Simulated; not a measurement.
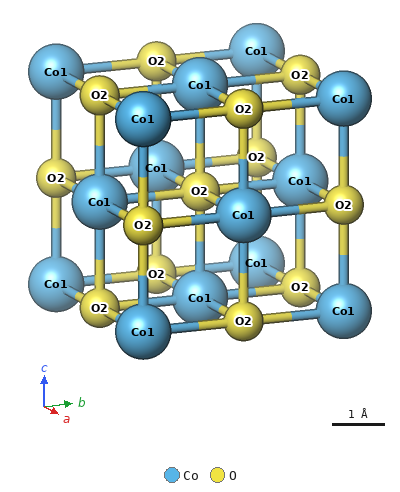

Figure 1. The starting structure (ball-and-stick view of the cell 4 times as large as that of the calculation, set on its symmetry axes, seen slightly off an axis; atoms are numbered from 1 in the order of the input). Near neighbours in the crystal (not all of them lie inside the picture): Co has 6 O at 2.12 Å; O has 6 Co at 2.12 Å.

CoO: geometry relaxation (part 1 of 2)

CoO (Fm-3m, 2 atoms in the cell), computed with DFT PBE, scalar-relativistic, plane waves, PAW, spin-polarised.

The structure was made by swapping elements on the sites of another compound; it need not be a known phase. It belongs to a series of runs on one base structure; here: Mg -> Co on all its sites, cell and atoms relaxed. Figures and captions count atoms from 1; the log counts them from 0 in places.

**Log**
```
Engine: dft, x86_64-unknown-linux-gnu
Pseudopotentials: kind: paw
Pseudopotential: Co, paw, valence charge 17, recommended cutoff 420 eV (normal), Co.paw
Pseudopotential: O, paw, valence charge 6, recommended cutoff 420 eV (normal), O.paw
Functional definition: PBE
  parameter kappa = 0.804
  parameter beta = 0.06672455060314922
  exchange = pbe_x(kappa = kappa, mu = beta*pi^2/3)
  correlation = pbe_c(beta = beta)
Crystal: 2 atoms, lattice volume = 19.085 Å³
Basis set: ecut = 420 eV, 339 PW (Γ), exchange–correlation on 48×48×48 points (8 copies of the dense FFT grid, shifted against one another)
Bands: 18, of which v1, the nominal top of the filled ones, is band 12 counted from 1 (11 counted from 0)
Symmetry: 48 space group operations
Space group: Fm-3m (ITA 225), of the structure as read, at distance tolerance 2.7e-5 Å
Magnetic group: BNS 225.116 (UNI 1618), of the structure as read, at distance tolerance 2.7e-5 Å
k-points: 195 of 5832
Non-local potential: Co, projectors of the file, l = 0: 3, l = 1: 2, l = 2: 3, l = 3: 1
Non-local potential: O, projectors of the file, l = 0: 2, l = 1: 2, l = 2: 1
PAW form: soft (Blöchl's): semilocal exchange-correlation on the pseudo side does not see the compensation charge
PAW one-centre angular grid: Co, 590 points (default); XC on 64 Gauss nodes
PAW one-centre angular grid: O, 110 points (default); XC on 64 Gauss nodes
Initial density: superposition of atomic densities (chi_scale 0.1, normalization cell, long waves kept (reshape's long-wave potential 0.00 eV rms))
Starting moments: Σ|m| = 3.03 μB on 2 of 2 sites
Initial wavefunctions: pseudopotential atomic-orbital guess
Functional: x = pbe(κ = 0.804, μ = 0.2195149727645171), c = pbe(β = 0.06672455060314922)
SCF iter   1: F=—  HF=-5690.916993 eV  |F-HF|=—  |Δ(HF+E_count)|=         —  Δρ=1.22e-1 (↑9.58e-2 ↓1.22e-1)  dr2=6.74e0  dr2_m=8.77e-2  M=2.610 μB ∫|m|=2.611 μB  β_m=0.30  ethr=3.10e-3  ⟨swp⟩=5.3  Hψ=29310  notcnv=0
Mixer restart at iter 1: flushing history
preconditioner: auto → none  [metal: Δε(μ)=0.001 eV  Ē_g=15.160 eV  σ=0.100 eV  W_gap=0.01  n_scr=8 (ndim 8)  ℏωp=32.9 eV  f_vac=0.000  D(μ)=3.85/eV (n_scr^D=64)  sad-step TF]
SCF iter   2: F=—  HF=-5690.898462 eV  |F-HF|=—  |Δ(HF+E_count)|=   1.85e-2  Δρ=5.47e-2 (↑3.82e-2 ↓5.47e-2)  dr2=1.41e0  dr2_m=4.09e-2  M=2.660 μB ∫|m|=2.663 μB  β_m=0.40  ethr=3.10e-3  ⟨swp⟩=3.0  Hψ=17156  notcnv=0  defer=456
SCF iter   3: F=—  HF=-5691.417297 eV  |F-HF|=—  |Δ(HF+E_count)|=   5.19e-1  Δρ=2.59e-2 (↑1.73e-2 ↓2.59e-2)  dr2=8.80e-2  dr2_m=2.07e-2  M=2.723 μB ∫|m|=2.729 μB  β_m=0.54  ethr=3.10e-3  ⟨swp⟩=2.2  Hψ=12142  notcnv=0  defer=459
SCF iter   4: F=—  HF=-5691.941379 eV  |F-HF|=—  |Δ(HF+E_count)|=         —  Δρ=3.01e-2 (↑9.53e-3 ↓3.01e-2)  dr2=7.55e-2  dr2_m=5.18e-2  M=2.857 μB ∫|m|=2.866 μB  β_m=0.54  ethr=3.83e-4  ⟨swp⟩=2.0  Hψ=15126  notcnv=0  defer=467
Mixer restart at iter 4: flushing history
SCF iter   5: F=—  HF=-5692.074316 eV  |F-HF|=—  |Δ(HF+E_count)|=   1.33e-1  Δρ=1.28e-2 (↑1.28e-2 ↓6.79e-3)  dr2=2.97e-2  dr2_m=5.69e-3  M=2.812 μB ∫|m|=2.823 μB  β_m=0.53  ethr=3.28e-4  ⟨swp⟩=2.3  Hψ=13618  notcnv=0  defer=468
SCF iter   6: F=—  HF=-5692.087669 eV  |F-HF|=—  |Δ(HF+E_count)|=   1.34e-2  Δρ=2.03e-2 (↑7.22e-3 ↓2.03e-2)  dr2=3.95e-2  dr2_m=2.73e-2  M=2.913 μB ∫|m|=2.926 μB  β_m=0.27  ethr=1.29e-4  ⟨swp⟩=2.0  Hψ=16652  notcnv=0  defer=475
SCF iter   7: F=—  HF=-5692.106741 eV  |F-HF|=—  |Δ(HF+E_count)|=   1.91e-2  Δρ=4.42e-3 (↑4.42e-3 ↓3.58e-3)  dr2=6.08e-4  dr2_m=2.45e-3  M=2.888 μB ∫|m|=2.902 μB  β_m=0.50  ethr=1.29e-4  ⟨swp⟩=2.2  Hψ=11957  notcnv=0  defer=474
SCF iter   8: F=—  HF=-5692.109343 eV  |F-HF|=—  |Δ(HF+E_count)|=   2.60e-3  Δρ=1.63e-3 (↑1.63e-3 ↓1.38e-3)  dr2=6.59e-5  dr2_m=3.74e-4  M=2.914 μB ∫|m|=2.929 μB  β_m=0.54  ethr=2.64e-6  ⟨swp⟩=2.1  Hψ=14078  notcnv=0  defer=472
SCF iter   9: F=—  HF=-5692.109335 eV  |F-HF|=—  |Δ(HF+E_count)|=   7.51e-6  Δρ=4.60e-4 (↑4.60e-4 ↓3.89e-4)  dr2=6.78e-6  dr2_m=2.86e-5  M=2.916 μB ∫|m|=2.931 μB  β_m=0.77  ethr=2.87e-7  ⟨swp⟩=2.2  Hψ=9423  notcnv=0  defer=472
SCF iter  10: F=—  HF=-5692.109356 eV  |F-HF|=—  |Δ(HF+E_count)|=   2.06e-5  Δρ=1.59e-4 (↑1.24e-4 ↓1.59e-4)  dr2=1.81e-6  dr2_m=3.20e-6  M=2.917 μB ∫|m|=2.933 μB  β_m=0.80  ethr=2.95e-8  ⟨swp⟩=2.0  Hψ=10001  notcnv=0  defer=472
SCF iter  11: F=—  HF=-5692.109357 eV  |F-HF|=—  |Δ(HF+E_count)|=   1.04e-6  Δρ=1.91e-5 (↑1.66e-5 ↓1.91e-5)  dr2=6.07e-8  dr2_m=2.74e-8  M=2.917 μB ∫|m|=2.933 μB  β_m=0.90  ethr=7.86e-9  ⟨swp⟩=2.0  Hψ=9742  notcnv=0  defer=472
SCF iter  12: F=-5692.109357 eV  HF=-5692.109357 eV  |F-HF|=4.29e-8  |Δ(HF+E_count)|=  3.90e-10  Δρ=2.06e-5 (↑1.19e-5 ↓2.06e-5)  dr2=5.43e-8  dr2_m=3.77e-8  M=2.917 μB ∫|m|=2.933 μB  ethr=2.64e-10  ⟨swp⟩=10.2  Hψ=42583  notcnv=0
SCF 1 converged in 12 iterations: F = -5692.109357 eV  dr2 = 5.43e-8
  greatest PAW one-centre occupation: 1.004 electrons in one spin orbital (limit 2), on the Co atom at site 0 (counted from 0), in its partial waves of l = 1
relax step   1: F+E_penalty+E_count = -5692.10935663 eV  Δ(F+E_penalty+E_count) = +0.000e0 eV  max|allowed force component| = 8.217e-30 eV/Å  Δτ_max = 0.0000 Å  P = +0.711 GPa  Ω = 19.085 Å³  (12 SCF iters, dr2 threshold 1.00e-7 eV, accepted)
Crystal: 2 atoms, lattice volume = 19.124 Å³
Initial density: handed on by an earlier stage of this run
Starting moments: Σ|m| = 3.03 μB on 2 of 2 sites; this step starts from the density that it was given
Initial wavefunctions: those handed on with the density
iter 1 solved again at ethr=4.09e-9 eV; its pass at ethr=3.10e-3 eV (dr2=9.41e-7 eV) is discarded
SCF iter   1: F=—  HF=-5692.109279 eV  |F-HF|=—  |Δ(HF+E_count)|=         —  Δρ=1.68e-4 (↑1.65e-4 ↓1.68e-4)  dr2=1.37e-6  dr2_m=3.60e-6  M=2.920 μB ∫|m|=2.935 μB  β_m=0.65  ethr=4.09e-9  ⟨swp⟩=3.0  Hψ=43525  notcnv=0
preconditioner: auto → none  [metal: Δε(μ)=0.002 eV  Ē_g=15.498 eV  σ=0.100 eV  W_gap=0.01  n_scr=0 (ndim 8)  ℏωp=32.9 eV  f_vac=0.000  D(μ)=4.19/eV (n_scr^D=64)]
SCF iter   2: F=—  HF=-5692.109294 eV  |F-HF|=—  |Δ(HF+E_count)|=   1.57e-5  Δρ=1.99e-4 (↑8.38e-5 ↓1.99e-4)  dr2=2.82e-6  dr2_m=3.12e-6  M=2.921 μB ∫|m|=2.936 μB  β_m=0.30  ethr=4.09e-9  ⟨swp⟩=2.0  Hψ=11583  notcnv=0
SCF iter   3: F=—  HF=-5692.109296 eV  |F-HF|=—  |Δ(HF+E_count)|=   2.01e-6  Δρ=1.45e-4 (↑1.15e-4 ↓1.45e-4)  dr2=5.24e-7  dr2_m=2.77e-6  M=2.921 μB ∫|m|=2.936 μB  β_m=0.51  ethr=4.09e-9  ⟨swp⟩=2.7  Hψ=11749  notcnv=0
SCF iter   4: F=—  HF=-5692.109304 eV  |F-HF|=—  |Δ(HF+E_count)|=   7.39e-6  Δρ=1.24e-4 (↑7.60e-5 ↓1.24e-4)  dr2=5.82e-7  dr2_m=1.69e-6  M=2.922 μB ∫|m|=2.937 μB  β_m=0.29  ethr=2.28e-9  ⟨swp⟩=2.4  Hψ=10533  notcnv=0
SCF iter   5: F=—  HF=-5692.109304 eV  |F-HF|=—  |Δ(HF+E_count)|=   6.50e-7  Δρ=5.46e-5 (↑5.38e-5 ↓5.46e-5)  dr2=8.87e-8  dr2_m=4.34e-7  M=2.922 μB ∫|m|=2.937 μB  β_m=0.59  ethr=2.28e-9  ⟨swp⟩=2.1  Hψ=10851  notcnv=0
SCF iter   6: F=—  HF=-5692.109306 eV  |F-HF|=—  |Δ(HF+E_count)|=   1.86e-6  Δρ=1.44e-5 (↑4.85e-6 ↓1.44e-5)  dr2=2.19e-8  dr2_m=1.23e-8  M=2.923 μB ∫|m|=2.938 μB  β_m=0.71  ethr=3.86e-10  ⟨swp⟩=2.1  Hψ=11748  notcnv=0
SCF iter   7: F=-5692.109306 eV  HF=-5692.109306 eV  |F-HF|=4.48e-9  |Δ(HF+E_count)|=   8.31e-8  Δρ=6.23e-6 (↑3.65e-6 ↓6.23e-6)  dr2=5.41e-9  dr2_m=3.34e-9  M=2.923 μB ∫|m|=2.938 μB  ethr=9.53e-11  ⟨swp⟩=4.8  Hψ=34792  notcnv=0
SCF 2 converged in 7 iterations: F = -5692.109306 eV  dr2 = 5.41e-9
relax step   2: F+E_penalty+E_count = -5692.10930628 eV  Δ(F+E_penalty+E_count) = +5.035e-5 eV  max|allowed force component| = 4.865e-30 eV/Å  Δτ_max = 0.0000 Å  P = +0.360 GPa  Ω = 19.124 Å³  energy of the carried Pulay correction = -1.787e-4 eV  (7 SCF iters, dr2 threshold 2.00e-7 eV, accepted)
Crystal: 2 atoms, lattice volume = 19.163 Å³
iter 1 solved again at ethr=4.17e-9 eV; its pass at ethr=3.10e-3 eV (dr2=9.59e-7 eV) is discarded
SCF iter   1: F=—  HF=-5692.109138 eV  |F-HF|=—  |Δ(HF+E_count)|=         —  Δρ=1.79e-4 (↑1.79e-4 ↓1.71e-4)  dr2=1.32e-6  dr2_m=4.13e-6  M=2.925 μB ∫|m|=2.941 μB  β_m=0.65  ethr=4.17e-9  ⟨swp⟩=3.0  Hψ=43439  notcnv=0
preconditioner: auto → none  [metal: Δε(μ)=0.001 eV  Ē_g=15.476 eV  σ=0.100 eV  W_gap=0.01  n_scr=0 (ndim 8)  ℏωp=32.9 eV  f_vac=0.000  D(μ)=4.18/eV (n_scr^D=64)]
SCF iter   2: F=—  HF=-5692.109155 eV  |F-HF|=—  |Δ(HF+E_count)|=   1.66e-5  Δρ=1.91e-4 (↑8.11e-5 ↓1.91e-4)  dr2=2.42e-6  dr2_m=2.97e-6  M=2.926 μB ∫|m|=2.942 μB  β_m=0.65  ethr=4.17e-9  ⟨swp⟩=2.0  Hψ=11560  notcnv=0
SCF iter   3: F=—  HF=-5692.109163 eV  |F-HF|=—  |Δ(HF+E_count)|=   7.97e-6  Δρ=1.48e-4 (↑1.48e-4 ↓9.58e-5)  dr2=3.69e-7  dr2_m=2.42e-6  M=2.927 μB ∫|m|=2.942 μB  β_m=0.82  ethr=4.17e-9  ⟨swp⟩=2.0  Hψ=11712  notcnv=0
SCF iter   4: F=—  HF=-5692.109166 eV  |F-HF|=—  |Δ(HF+E_count)|=   3.60e-6  Δρ=1.20e-4 (↑4.03e-5 ↓1.20e-4)  dr2=1.21e-6  dr2_m=9.97e-7  M=2.928 μB ∫|m|=2.943 μB  β_m=0.91  ethr=1.60e-9  ⟨swp⟩=2.0  Hψ=11601  notcnv=0
SCF iter   5: F=—  HF=-5692.109167 eV  |F-HF|=—  |Δ(HF+E_count)|=   9.05e-7  Δρ=5.64e-5 (↑5.64e-5 ↓4.72e-5)  dr2=1.31e-6  dr2_m=5.99e-9  M=2.928 μB ∫|m|=2.943 μB  β_m=0.66  ethr=1.60e-9  ⟨swp⟩=2.0  Hψ=10863  notcnv=0
SCF iter   6: F=—  HF=-5692.109167 eV  |F-HF|=—  |Δ(HF+E_count)|=   2.26e-7  Δρ=1.53e-5 (↑1.40e-5 ↓1.53e-5)  dr2=9.22e-8  dr2_m=6.80e-9  M=2.928 μB ∫|m|=2.944 μB  β_m=0.83  ethr=1.60e-9  ⟨swp⟩=2.0  Hψ=10001  notcnv=0
SCF iter   7: F=-5692.109167 eV  HF=-5692.109167 eV  |F-HF|=4.44e-9  |Δ(HF+E_count)|=   1.15e-8  Δρ=5.07e-6 (↑2.26e-6 ↓5.07e-6)  dr2=5.14e-9  dr2_m=1.10e-9  M=2.928 μB ∫|m|=2.944 μB  ethr=4.01e-10  ⟨swp⟩=5.0  Hψ=34193  notcnv=0
SCF 3 converged in 7 iterations: F = -5692.109167 eV  dr2 = 5.14e-9
relax step   3: F+E_penalty+E_count = -5692.10916715 eV  Δ(F+E_penalty+E_count) = +1.391e-4 eV  max|allowed force component| = 6.022e-29 eV/Å  Δτ_max = 0.0000 Å  P = +0.001 GPa  Ω = 19.163 Å³  energy of the carried Pulay correction = -3.626e-4 eV  (7 SCF iters, dr2 threshold 2.00e-7 eV, accepted)
Initial wavefunctions: pseudopotential atomic-orbital guess (no wavefunctions were taken with the density)
iter 1 solved again at ethr=7.34e-9 eV; its pass at ethr=3.10e-3 eV (dr2=1.69e-6 eV) is discarded
SCF iter   1: F=—  HF=-5692.109504 eV  |F-HF|=—  |Δ(HF+E_count)|=         —  Δρ=3.18e-5 (↑2.74e-5 ↓3.18e-5)  dr2=1.67e-7  dr2_m=4.83e-8  M=2.928 μB ∫|m|=2.944 μB  β_m=0.65  ethr=7.34e-9  ⟨swp⟩=3.9  Hψ=51114  notcnv=0
preconditioner: auto → none  [metal: Δε(μ)=0.001 eV  Ē_g=15.473 eV  σ=0.100 eV  W_gap=0.01  n_scr=0 (ndim 8)  ℏωp=32.9 eV  f_vac=0.000  D(μ)=4.17/eV (n_scr^D=64)]
SCF iter   2: F=—  HF=-5692.109504 eV  |F-HF|=—  |Δ(HF+E_count)|=   1.03e-7  Δρ=1.97e-5 (↑1.91e-5 ↓1.97e-5)  dr2=1.98e-7  dr2_m=6.54e-9  M=2.928 μB ∫|m|=2.944 μB  β_m=0.35  ethr=7.26e-10  ⟨swp⟩=2.0  Hψ=9945  notcnv=0
SCF iter   3: F=—  HF=-5692.109504 eV  |F-HF|=—  |Δ(HF+E_count)|=   3.57e-8  Δρ=7.29e-6 (↑7.29e-6 ↓7.26e-6)  dr2=1.03e-8  dr2_m=2.02e-10  M=2.928 μB ∫|m|=2.944 μB  β_m=0.58  ethr=7.26e-10  ⟨swp⟩=2.4  Hψ=9588  notcnv=0
SCF iter   4: F=—  HF=-5692.109504 eV  |F-HF|=—  |Δ(HF+E_count)|=   6.11e-8  Δρ=5.38e-6 (↑2.64e-6 ↓5.38e-6)  dr2=6.75e-9  dr2_m=1.06e-9  M=2.928 μB ∫|m|=2.944 μB  β_m=0.58  ethr=4.50e-11  ⟨swp⟩=2.0  Hψ=9699  notcnv=0
SCF iter   5: F=—  HF=-5692.109504 eV  |F-HF|=—  |Δ(HF+E_count)|=   7.58e-9  Δρ=2.88e-6 (↑2.88e-6 ↓2.11e-6)  dr2=7.15e-10  dr2_m=9.22e-10  M=2.928 μB ∫|m|=2.944 μB  β_m=0.79  ethr=2.94e-11  ⟨swp⟩=2.3  Hψ=9997  notcnv=0
SCF iter   6: F=—  HF=-5692.109504 eV  |F-HF|=—  |Δ(HF+E_count)|=   1.75e-9  Δρ=6.20e-7 (↑4.85e-7 ↓6.20e-7)  dr2=7.06e-12  dr2_m=5.15e-11  M=2.928 μB ∫|m|=2.944 μB  β_m=0.89  ethr=3.11e-12  ⟨swp⟩=2.0  Hψ=9840  notcnv=0
SCF iter   7: F=-5692.109504 eV  HF=-5692.109504 eV  |F-HF|=5.46e-12  |Δ(HF+E_count)|=  2.18e-11  Δρ=2.27e-7 (↑7.11e-8 ↓2.27e-7)  dr2=6.00e-12  dr2_m=2.85e-12  M=2.928 μB ∫|m|=2.944 μB  ethr=1.00e-12  ⟨swp⟩=4.0  Hψ=27082  notcnv=0
SCF 4 converged in 7 iterations: F = -5692.109504 eV  dr2 = 6.00e-12
relax step   4: F+E_penalty+E_count = -5692.10950413 eV  Δ(F+E_penalty+E_count) = -3.370e-4 eV  max|allowed force component| = 4.865e-29 eV/Å  Δτ_max = 0.0000 Å  P = +0.032 GPa  Ω = 19.163 Å³  stress off target by 3.17e-2 GPa  SCF on the basis re-selected at this cell (its energy is not comparable with the rows above)  (7 SCF iters)
```

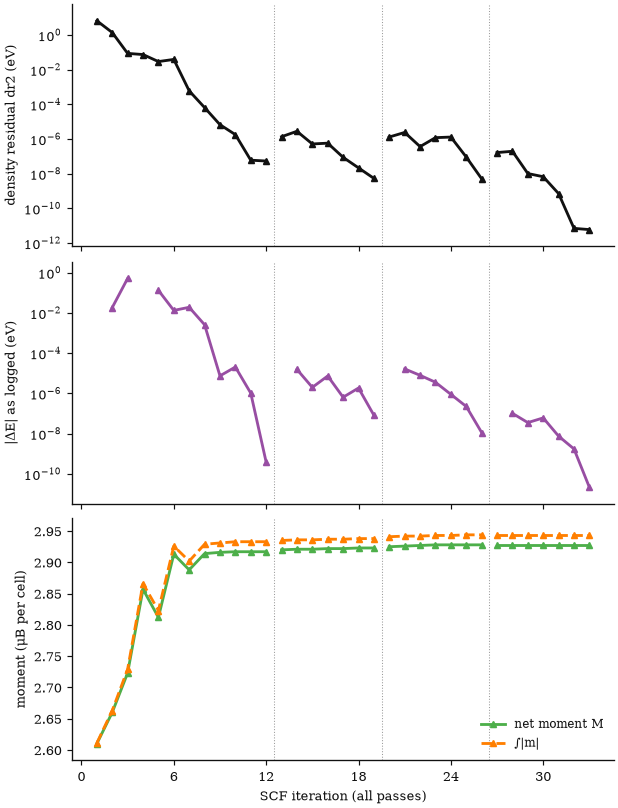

Figure 2. Convergence of the self-consistent field: density residual dr2, size of the energy change and magnetic moment against the SCF iteration. The dotted lines part the SCF passes of the relaxation: geometry steps, rejected trials and re-solves on a re-selected basis. The passes take 12, 7, 7 and 7 iterations. The net moment goes from 2.6 to 2.9 μB per cell.

Cost: the PBE cell relaxation behind this (2 atoms in its input) took 1.9 min of wall time on one thread of Intel Xeon at 2.5 GHz (Skylake/Cascade Lake), with a peak memory of 0.45 GiB. Launch command: `dft run input.yaml --threads 1 --pin off --max-ram 2560MiB --backend cpu --events-out ev --progress --plain --runs-dir out`. The host was shared with other jobs. The program was a development build.
